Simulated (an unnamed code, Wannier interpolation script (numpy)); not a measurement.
# AlIr: Hall response under strain

Aim: follow the Hall conductivities of AlIr as the cell is strained.

Main program and level: unnamed code; PBEsol, plane waves, spinors with spin–orbit coupling; Wannier interpolation.

## 1. Set-up

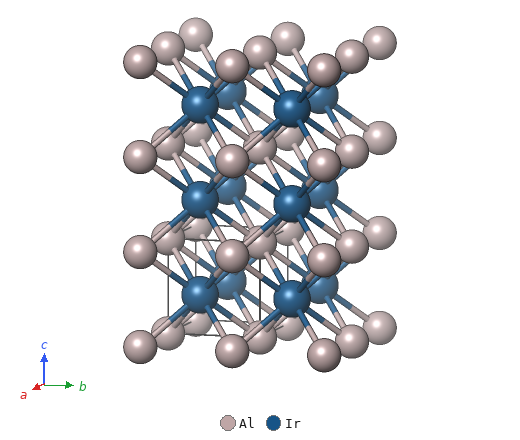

The starting structure, seen slightly off an axis (aluminium light grey, iridium blue). 2×2×3 cells are drawn. Some periodic images of atoms are drawn too.

The cell is taken from the Materials Project. The cell comes from a database of computed structures and need not be a phase that has been made.

## 2. The state with spin–orbit coupling, the unnamed code

A spin Hall current needs spin–orbit coupling here, so the states are spinors from the start. The run fixes the density and the energy scale for the windows of the Wannier step. A path through the zone is solved too, as a test for the model.

Input file input.yaml:

```yaml
crystal:
  lattice:
    - [2.99455485, 0.0, 0.0]
    - [0.0, 2.99455485, 0.0]
    - [0.0, 0.0, 2.99455485]
  atoms:
    - { symbol: Al, position: [0.0, 0.0, 0.0] }
    - { symbol: Ir, position: [0.5, 0.5, 0.5] }
kpoints:
  mp_grid: { grid: [7, 7, 7] }
  band_path:
    path:
      - [0.0, 0.0, 0.0]
      - [0.0, 0.5, 0.0]
      - [0.5, 0.5, 0.0]
      - [0.0, 0.0, 0.0]
      - [0.5, 0.5, 0.5]
      - [0.0, 0.5, 0.0]
    npoints: 15
scf:
  occupations: { method: fermi_dirac, width: 0.05 }
  n_extra_bands: 16
  max_iter: 120
hamiltonian:
  xc: pbesol
magnetization:
  noncollinear: true
  spin_orbit: true
output:
  write_bands: true
  eigenvalues: true
checkpoint:
  write: ck
```

Run with:

```sh
> dft run input.yaml --threads 2 --pin off --max-ram 5120MiB --backend cpu --events-out ev --progress --plain --runs-dir out
```

Numbers of over 12 decimals in the logs are rounded to 6 here.

Output:

```text
scf.n_extra_bands = 16 over 20 filled bands (N_el = 20.0): the run solves 36 bands
Engine: dft, aarch64-unknown-linux-gnu
Pseudopotentials: kind: paw_fr
Pseudopotential: Al, paw_fr, valence charge 3, recommended cutoff 420 eV (normal), Al.paw#standard-fr
Pseudopotential: Ir, paw_fr, valence charge 17, recommended cutoff 420 eV (normal), Ir.paw#standard-fr
Functional definition: PBEsol
[...]
k-point 0: bands = [... 16 lower, 16.8497, 16.8497, 17.5933, 17.5933, 22.3518, 22.3518, 23.3529, 23.3529, ... 12 higher]
  k-point 1: bands = [... 16 lower, 16.6352, 16.6352, 17.3640, 17.3640, 21.4024, 21.4024, 23.5039, 23.5039, ... 12 higher]
  k-point 2: bands = [... 16 lower, 15.9227, 15.9227, 17.3444, 17.3444, 19.5873, 19.5873, 25.1612, 25.1612, ... 12 higher]
  k-point 19: bands = [... 16 lower, 18.0215, 18.0215, 19.0174, 19.0174, 20.4424, 20.4424, 21.2115, 21.2115, ... 12 higher]
[key lines of the parts left out:]
SCF converged after 7 iterations
Magnetization: |M| = 0.0000 μB,  M = (+0.0000, +0.0000, +0.0000) μB
Free energy (F): -12356.647670 eV
Fermi energy:    18.885012 eV
```

Elapsed: 5.8 s, on 2 threads of Arm Neoverse V1, shared host; peak memory 0.38 GiB; 11 s of CPU time.

Numbers from this step:

```yaml
fermi_energy: 18.89 eV
```

The run, held to time reversal, converged; its Fermi energy lies at 18.89 eV on this program's zero.

## 3. Wannier functions

The dense sums are done on a tight-binding model made from this coarse mesh. The frozen window covers the Fermi energy, where the model has to be best; the outer window reaches high to give the trial orbitals states to project on.

Trial orbitals: Al 3s, Al 3p, Ir 6s, Ir 6p and Ir 5d (26 spinor functions). The windows are counted from the Fermi energy of the run before: outer to 44.0 eV above it, frozen to 3.0 eV.

input.yaml, the sections that differ from step 2:

```yaml
kpoints:
  mp_grid: { grid: [7, 7, 7] }
checkpoint:
  read: ck
output:
  wannier:
    kmesh: [5, 5, 5]
    projections:
      - { species: Al, l: s, shell: 3 }
      - { species: Al, l: p, shell: 3 }
      - { species: Ir, l: s, shell: 6 }
      - { species: Ir, l: p, shell: 6 }
      - { species: Ir, l: d, shell: 5 }
    seedname: w
    disentanglement: { window: [6.42, 62.93], frozen_window: [6.42, 21.89] }
# crystal, scf, hamiltonian, magnetization: as in step 2
```

Output:

```text
Ir: the file doesn't list 6p, so it is added from the neutral free atom; the dataset's partial waves leave at most 2.8e-2 of an orbital's norm unspanned inside its sphere
[...]
Crystal: 2 atoms, lattice volume = 26.853 Å³
Basis set: ecut = 420 eV, 515 PW (Γ)
Bands: 36, of which v1, the nominal top of the filled ones, is band 20 counted from 1 (19 counted from 0)
[...]
k-point 0: bands = [... 16 lower, 16.8496, 16.8496, 17.5933, 17.5933, 22.3518, 22.3518, 23.3529, 23.3529, ... 12 higher]
  k-point 1: bands = [... 16 lower, 16.6352, 16.6352, 17.3640, 17.3640, 21.4024, 21.4024, 23.5039, 23.5039, ... 12 higher]
  k-point 2: bands = [... 16 lower, 15.9226, 15.9226, 17.3444, 17.3444, 19.5873, 19.5873, 25.1612, 25.1612, ... 12 higher]
  k-point 19: bands = [... 16 lower, 18.0214, 18.0214, 19.0174, 19.0174, 20.4424, 20.4424, 21.2115, 21.2115, ... 12 higher]
[key lines of the parts left out:]
SCF converged after 3 iterations
Magnetization: |M| = 0.0000 μB,  M = (+0.0000, +0.0000, +0.0000) μB
Free energy (F): -12356.647670 eV
Fermi energy:    18.884991 eV
```

Elapsed: 14 s, on 2 threads; peak memory 0.63 GiB; 24 s of CPU time.

The run wrote the overlaps, projections and energies for the next step.

## 4. Sums over the zone

The spin Berry curvature peaks sharply where spin–orbit coupling splits states near the Fermi energy, so the sum is repeated on finer meshes, and a temperature smooths the occupation step.

A script picks the subspace from the projections, lowers the spread by a short descent, and takes spin and orbital operators from the orthonormalised projections. Pairs of states closer than 0.02 eV are damped in the spin and orbital sums (the key broadening serves the optics alone). Meshes are rounded to multiples of the Wannier mesh, and the results are averaged over the point group, which imposes its zeros and equalities. The tops of the windows are set anew from the energies on the Wannier mesh. The key l_leaves_out drops the listed p shells from the orbital operator. 

Input file berry.in:

```
seed = w
model = projections
fermi_energy = 18.88501
temperature = 300
threads = 2
electrons = 12
meshes = 25 25 25  55 55 55  85 85 85
reduce_mesh = true
outer_window = 6.42 61.42
frozen_window = 6.42 21.89
subspace_iterations = 15
spread_steps = 150
start = atomic
l_leaves_out = 4  # p shells of the metals
broadening = 0.1
bands_file = bands.tsv
path = 0 0 0  0 0.5 0  0.5 0.5 0  0 0 0  0.5 0.5 0.5  0 0.5 0
check_window = 1.5
```

Run with:

```sh
> python berry.py berry.in
```

Output:

```text
Wannier interpolation of Berry-phase quantities

 bands 74, functions 26, k-points 125 (5 5 5), neighbours 6
 states in the outer window: 56 to 64; frozen: 12 to 16
 subspace: Omega_I = 21.0122 A^2 after 15 iterations; least singular value of the projections 8.46e-02; spread descent 49 steps; share on the trial orbitals 0.9835
 total spread 34.9791 A^2
   n      centre (A)                     spread (A^2)
   1    0.0000    0.0000    0.0000     1.2673
   2    0.0000    0.0000    0.0000     1.2673
   3    0.0000    0.0000    0.0000     1.3431
   4    0.0000    0.0000    0.0000     1.3431
   5    0.0000    0.0000    0.0000     1.3431
   6    0.0000    0.0000    0.0000     1.3431
[...]
sums are averaged over 96 operations of the point group (48 with time reversal)
 Fermi level of the model for 12 electrons at 300 K: 18.8899 eV (+5 meV from the typed one)

 bands on the path within 1.5 eV of the Fermi level: miss against the run's own, r.m.s. 49.4 meV, largest 258 meV (346 levels)
 model ready after 10 s

 anomalous Hall conductivity at the Fermi level (S/cm)
   mesh            T = 0: yz          zx          xy    |  T: yz          zx          xy       seconds   points summed
   25   25   25          0.0         0.0         0.0  |         0.0         0.0         0.0      10.6     15625
   55   55   55          0.0         0.0         0.0  |         0.0         0.0         0.0       4.8      7000
   85   85   85          0.0         0.0         0.0  |         0.0         0.0         0.0      13.6     20625
 mesh 25 25 25: spin Hall z:xy x:yz y:zx     234.6     234.6     234.6; orbital    1388.5    1388.5    1388.5; Nernst   0.000   0.000   0.000
 mesh 55 55 55: spin Hall z:xy x:yz y:zx     236.1     236.1     236.1; orbital    1391.1    1391.1    1391.1; Nernst   0.000   0.000   0.000
 mesh 85 85 85: spin Hall z:xy x:yz y:zx     237.0     237.0     237.0; orbital    1391.5    1391.5    1391.5; Nernst   0.000   0.000   0.000
 largest part removed by the averaging on the shifted mesh 25 25 25 (noise of model and mesh): ahc 0, shc 16, ohc 57

 at the Fermi level, T = 300 K: states below 12.000, density of states 0.398 /eV a cell
[...]
plasma energies xx yy zz (eV):    3.933    3.933    3.933
[...]
spin Hall conductivity ((hbar/e) S/cm); rows current, columns field
   x         0.0        0.0        0.0
             0.0        0.0      237.0
             0.0     -237.0        0.0
   y         0.0        0.0     -237.0
             0.0        0.0        0.0
           237.0        0.0        0.0
   z         0.0      237.0        0.0
          -237.0        0.0        0.0
             0.0        0.0        0.0
 orbital (atom-centred) Hall conductivity ((hbar/e) S/cm); rows current, columns field
   x         0.0        0.0        0.0
             0.0        0.0     1391.5
             0.0    -1391.5        0.0
   y         0.0        0.0    -1391.5
             0.0        0.0        0.0
          1391.5        0.0        0.0
   z         0.0     1391.5        0.0
         -1391.5        0.0        0.0
             0.0        0.0        0.0
[...]
done after 39 s
```

Run time: 40 s. Hardware: 2 threads; peak memory 0.38 GiB; 71 s of CPU time.

The model follows the run's bands within 1.5 eV of the Fermi energy to 49 meV r.m.s. and 258 meV at worst, inside the 50 and 400 meV that were set as limits.

On the meshes from coarse to fine the spin Hall component z:xy at 300 K reads 235, 236 and 237 (hbar/e) S/cm. The last step changes it by under 1 %, so at the Fermi energy the sum has settled for this model.

T = 300 K, mesh [85, 85, 85]. Spin Hall conductivity, z:xy = x:yz = y:zx against shift of the Fermi energy, zero at the neutral filling:

| shift of the Fermi energy (eV) | spin Hall conductivity, z:xy = x:yz = y:zx ((hbar/e) S/cm) |
| --- | --- |
| -1.4 | 133 |
| -1.2 | 106 |
| -1.0 | 89.3 |
| -0.8 | 86.4 |
| -0.6 | 105 |
| -0.4 | 179 |
| -0.2 | 313 |
| 0.0 | 237 |
| 0.2 | 158 |
| 0.4 | 108 |
| 0.6 | 74.2 |
| 0.8 | 83.9 |
| 1.0 | 80.3 |
| 1.2 | 56.1 |
| 1.4 | 14.2 |

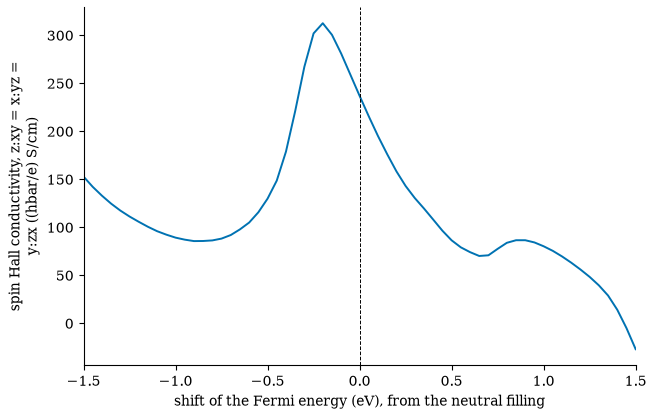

Spin Hall conductivity, z:xy = x:yz = y:zx against shift of the Fermi energy.

## 5. SCF on spinors, the unnamed code

The cell is changed (axial strain +0.080, counted from the unstrained cell), and the chain is run anew.

The cell differs from the one that the last finished run ended in (a 2.995 → 2.882 Å, b 2.995 → 2.882 Å, c 2.995 → 3.234 Å).

input.yaml, the sections that differ from step 3:

```yaml
crystal:
  lattice:
    - [2.88151175, 0.0, 0.0]
    - [0.0, 2.88151175, 0.0]
    - [0.0, 0.0, 3.23411924]
  atoms:
    - { symbol: Al, position: [0.0, 0.0, 0.0] }
    - { symbol: Ir, position: [0.5, 0.5, 0.5] }
kpoints:
  mp_grid: { grid: [7, 7, 7] }
  band_path:
    path:
      - [0.0, 0.0, 0.0]
      - [0.0, 0.5, 0.0]
      - [0.5, 0.5, 0.0]
      - [0.0, 0.0, 0.0]
      - [0.0, 0.0, 0.5]
      - [0.0, 0.5, 0.5]
    npoints: 15
output:
  write_bands: true
  eigenvalues: true
checkpoint:
  write: ck
# scf, hamiltonian, magnetization: as in step 3
```

Run with:

```sh
> dft run input.yaml --threads 2 --pin off --max-ram 5120MiB --backend cpu --events-out ev --progress --plain --runs-dir out
```

Output:

```text
[...]
Crystal: 2 atoms, lattice volume = 26.853 Å³
Basis set: ecut = 420 eV, 535 PW (Γ)
Bands: 36, of which v1, the nominal top of the filled ones, is band 20 counted from 1 (19 counted from 0)
Symmetry: 16 space group operations + 16 with time reversal
[...]
k-points: 40 of 343
Projection manifold: j_resolved (fully-relativistic pseudo-atomic orbitals)
[...]
k-point 0: bands = [... 16 lower, 17.0317, 17.0317, 17.9225, 17.9225, 20.7412, 20.7412, 24.0104, 24.0104, ... 12 higher]
  k-point 1: bands = [... 16 lower, 16.7952, 16.7952, 17.8936, 17.8936, 19.7228, 19.7228, 24.5736, 24.5736, ... 12 higher]
  k-point 2: bands = [... 16 lower, 16.2944, 16.2944, 17.9053, 17.9053, 18.3284, 18.3284, 25.9165, 25.9165, ... 12 higher]
  k-point 39: bands = [... 16 lower, 18.1485, 18.1485, 19.1884, 19.1884, 20.5058, 20.5058, 21.0929, 21.0929, ... 12 higher]
[key lines of the parts left out:]
SCF converged after 8 iterations
Magnetization: |M| = 0.0000 μB,  M = (+0.0000, +0.0000, +0.0000) μB
Free energy (F): -12356.545170 eV
Fermi energy:    18.246045 eV
```

It took 6.9 s on 2 threads; peak memory 0.41 GiB.

Read from the output:

* Fermi energy: 18.25 eV

The run, held to time reversal, converged; its Fermi energy lies at 18.25 eV on this program's zero.

## 6. The Wannier set

The Wannier step is made anew for this run.

Trial orbitals: Al 3s, Al 3p, Ir 6s, Ir 6p and Ir 5d (26 spinor functions). The windows are counted from the Fermi energy of the run before: outer to 44.0 eV above it, frozen to 3.0 eV.

input.yaml, the sections that differ from step 5:

```yaml
kpoints:
  mp_grid: { grid: [7, 7, 7] }
checkpoint:
  read: ck
output:
  wannier:
    kmesh: [5, 5, 4]
    projections:
      - { species: Al, l: s, shell: 3 }
      - { species: Al, l: p, shell: 3 }
      - { species: Ir, l: s, shell: 6 }
      - { species: Ir, l: p, shell: 6 }
      - { species: Ir, l: d, shell: 5 }
    seedname: w
    disentanglement:
      window: [6.41, 62.29]
      frozen_window: [6.41, 21.25]
      conv_tol: 1.0e-07
      mix: 0.5
    minimise: true
    conv_tol: 1.0e-05
    max_iter: 1500
    write_tb: true
# crystal, scf, hamiltonian, magnetization: as in step 5
```

Output:

```text
[...]
Crystal: 2 atoms, lattice volume = 26.853 Å³
Basis set: ecut = 420 eV, 535 PW (Γ)
Bands: 36, of which v1, the nominal top of the filled ones, is band 20 counted from 1 (19 counted from 0)
Symmetry: 16 space group operations + 16 with time reversal
[...]
k-points: 40 of 343
Projection manifold: j_resolved (fully-relativistic pseudo-atomic orbitals)
[...]
WARN: <dir> 152 periodic images of 152 elements of H(R) lie 4.88e-4 to 1.95e-3 Å beyond their element's nearest image, near the 9.77e-4 Å window within which an element is shared among its images; whether they share it moves the interpolated H(k) by 3.8e-3 eV (Frobenius norm, root mean square over the Brillouin zone); at the model's own mesh points H(k) does not change
[key lines of the parts left out:]
SCF converged after 3 iterations
Magnetization: |M| = 0.0000 μB,  M = (+0.0000, +0.0000, +0.0000) μB
Free energy (F): -12356.545170 eV
Fermi energy:    18.246030 eV
```

Run time: 29 s. Hardware: 2 threads; peak memory 0.57 GiB.

Numbers from this step:

| Property | Result |
| --- | --- |
| gauge-invariant spread | 20.59 Å² |
| total spread | 26.50 Å² |
| line searches of the spread | 91 |
| subspace iterations | 128 |
| mean miss of frozen states between mesh points | 0.01408 eV |

## 7. Sums over the zone

The script again builds its own model from the overlaps and sums it.

Input file berry.in:

```
seed = w
model = projections
fermi_energy = 18.24604
temperature = 300
threads = 2
electrons = 12
meshes = 25 25 20  50 50 40  75 75 60
reduce_mesh = true
outer_window = 6.41 61.42
frozen_window = 6.41 21.25
subspace_iterations = 15
spread_steps = 150
start = atomic
broadening = 0.05
bands_file = bands.tsv
path = 0 0 0  0 0.5 0  0.5 0.5 0  0 0 0  0 0 0.5  0 0.5 0.5
check_window = 1.5
```

Run with:

```sh
> python berry.py berry.in
```

Output:

```text
Wannier interpolation of Berry-phase quantities

 bands 76, functions 26, k-points 100 (5 5 4), neighbours 6
 states in the outer window: 56 to 66; frozen: 12 to 16
 subspace: Omega_I = 20.7508 A^2 after 15 iterations; least singular value of the projections 8.55e-02; spread descent 150 steps; share on the trial orbitals 0.9822
 total spread 26.8126 A^2
   n      centre (A)                     spread (A^2)
   1    0.3151    0.3709    0.2308     1.0529
   2    0.4286    0.2652    0.2007     1.0516
   3    0.0640    0.0506   -0.4637     1.0919
   4    0.0205    0.0579   -0.4653     1.0961
   5   -0.5340    0.0853    0.0962     1.0477
   6   -0.4806    0.2059    0.1575     1.0505
[...]
sums are averaged over 32 operations of the point group (16 with time reversal)
 Fermi level of the model for 12 electrons at 300 K: 18.2123 eV (-34 meV from the typed one)

 bands on the path within 1.5 eV of the Fermi level: miss against the run's own, r.m.s. 4.7 meV, largest 21 meV (400 levels)
 model ready after 16 s

 anomalous Hall conductivity at the Fermi level (S/cm)
   mesh            T = 0: yz          zx          xy    |  T: yz          zx          xy       seconds   points summed
   25   25   20          0.0         0.0         0.0  |         0.0         0.0         0.0       8.1     12500
   50   50   40          0.0         0.0         0.0  |         0.0         0.0         0.0       8.1     12600
   75   75   60          0.0         0.0         0.0  |         0.0         0.0         0.0      18.4     28800
 mesh 25 25 20: spin Hall z:xy x:yz y:zx     128.7     754.9     811.1; orbital     790.1     509.9     955.3; Nernst   0.000   0.000   0.000
 mesh 50 50 40: spin Hall z:xy x:yz y:zx     131.9     704.8     761.1; orbital     778.5     527.8     957.4; Nernst   0.000   0.000   0.000
 mesh 75 75 60: spin Hall z:xy x:yz y:zx     127.4     686.0     743.0; orbital     776.5     534.4     956.4; Nernst   0.000   0.000   0.000
 largest part removed by the averaging on the shifted mesh 25 25 20 (noise of model and mesh): ahc 6, shc 20, ohc 57

 at the Fermi level, T = 300 K: states below 12.000, density of states 0.623 /eV a cell
[...]
plasma energies xx yy zz (eV):    5.198    5.198    6.536
[...]
spin Hall conductivity ((hbar/e) S/cm); rows current, columns field
   x         0.0        0.0        0.0
             0.0        0.0      686.0
             0.0     -743.0        0.0
   y         0.0        0.0     -686.0
             0.0        0.0        0.0
           743.0        0.0        0.0
   z         0.0      127.4        0.0
          -127.4        0.0        0.0
             0.0        0.0        0.0
 orbital (atom-centred) Hall conductivity ((hbar/e) S/cm); rows current, columns field
   x         0.0        0.0        0.0
             0.0        0.0      534.4
             0.0     -956.4        0.0
   y         0.0        0.0     -534.4
             0.0        0.0        0.0
           956.4        0.0        0.0
   z         0.0      776.5        0.0
          -776.5        0.0        0.0
             0.0        0.0        0.0
[...]
done after 51 s
```

Run time: 51 s. Hardware: 2 threads; peak memory 0.33 GiB.

Counting electrons on the dense mesh moves the Fermi energy by -34 meV from the typed one; the mesh and smearing of the self-consistent run and the miss of the model all enter. All sums of the script use the moved value.

The model follows the run's bands within 1.5 eV of the Fermi energy to 4.7 meV r.m.s. and 21 meV at worst, inside the 50 and 400 meV that were set as limits.

On the meshes from coarse to fine the spin Hall component z:xy at 300 K reads 129, 132 and 127 (hbar/e) S/cm. The last step changes it by about 4 %.

## 8. The state with spin–orbit coupling, the unnamed code

The cell is changed (volume strain +0.030, counted from the unstrained cell), and the chain is run anew.

The cell differs from the one that the last finished run ended in (a 2.882 → 3.024 Å, b 2.882 → 3.024 Å, c 3.234 → 3.024 Å).

input.yaml, the sections that differ from step 6:

```yaml
crystal:
  lattice:
    - [3.02420584, 0.0, 0.0]
    - [0.0, 3.02420584, 0.0]
    - [0.0, 0.0, 3.02420584]
  atoms:
    - { symbol: Al, position: [0.0, 0.0, 0.0] }
    - { symbol: Ir, position: [0.5, 0.5, 0.5] }
kpoints:
  mp_grid: { grid: [7, 7, 7] }
  band_path:
    path:
      - [0.0, 0.0, 0.0]
      - [0.0, 0.5, 0.0]
      - [0.5, 0.5, 0.0]
      - [0.0, 0.0, 0.0]
      - [0.5, 0.5, 0.5]
      - [0.0, 0.5, 0.0]
    npoints: 15
output:
  write_bands: true
  eigenvalues: true
checkpoint:
  write: ck
# scf, hamiltonian, magnetization: as in step 6
```

Run with:

```sh
> dft run input.yaml --threads 2 --pin off --max-ram 5120MiB --backend cpu --events-out ev --progress --plain --runs-dir out
```

Output:

```text
[...]
Crystal: 2 atoms, lattice volume = 27.659 Å³
Basis set: ecut = 420 eV, 515 PW (Γ)
Bands: 36, of which v1, the nominal top of the filled ones, is band 20 counted from 1 (19 counted from 0)
Symmetry: 48 space group operations + 48 with time reversal
[...]
k-points: 20 of 343
Projection manifold: j_resolved (fully-relativistic pseudo-atomic orbitals)
[...]
k-point 0: bands = [... 16 lower, 16.2369, 16.2369, 16.9738, 16.9738, 21.6351, 21.6351, 22.6040, 22.6040, ... 12 higher]
  k-point 1: bands = [... 16 lower, 16.0358, 16.0358, 16.7503, 16.7503, 20.6717, 20.6717, 22.7514, 22.7514, ... 12 higher]
  k-point 2: bands = [... 16 lower, 15.3610, 15.3610, 16.7225, 16.7225, 18.8725, 18.8725, 24.3813, 24.3813, ... 12 higher]
  k-point 19: bands = [... 16 lower, 17.3702, 17.3702, 18.3615, 18.3615, 19.6502, 19.6502, 20.5033, 20.5033, ... 12 higher]
[key lines of the parts left out:]
SCF converged after 7 iterations
Magnetization: |M| = 0.0000 μB,  M = (+0.0000, +0.0000, +0.0000) μB
Free energy (F): -12356.623506 eV
Fermi energy:    18.195969 eV
```

It took 5.9 s on 2 threads; peak memory 0.37 GiB; 11 s of CPU time.

Read from the output:

- Fermi energy: 18.20 eV

The run, held to time reversal, converged; its Fermi energy lies at 18.20 eV on this program's zero.

(Part 1 of 2 ends here.)

[Logs and program files are shortened in this print: banners, set-up blocks, solver, clock and traceback lines can be left out without a mark of their own.]

[Logs are printed without paths, hosts, clocks, repeated set-up lines and the standing remarks that a program may print on its own settings, such as how far it seeks lower states.]

[Hosts, paths, dates, database ids (printed as entryN), source tags and the programs' standing remarks are cut or masked in the printed files.]

[Where a cell is said to come from a database of computed structures, the database is the Materials Project.]

[Lattice constants of own cells that a recipe calls measured were typed without a cited source.]
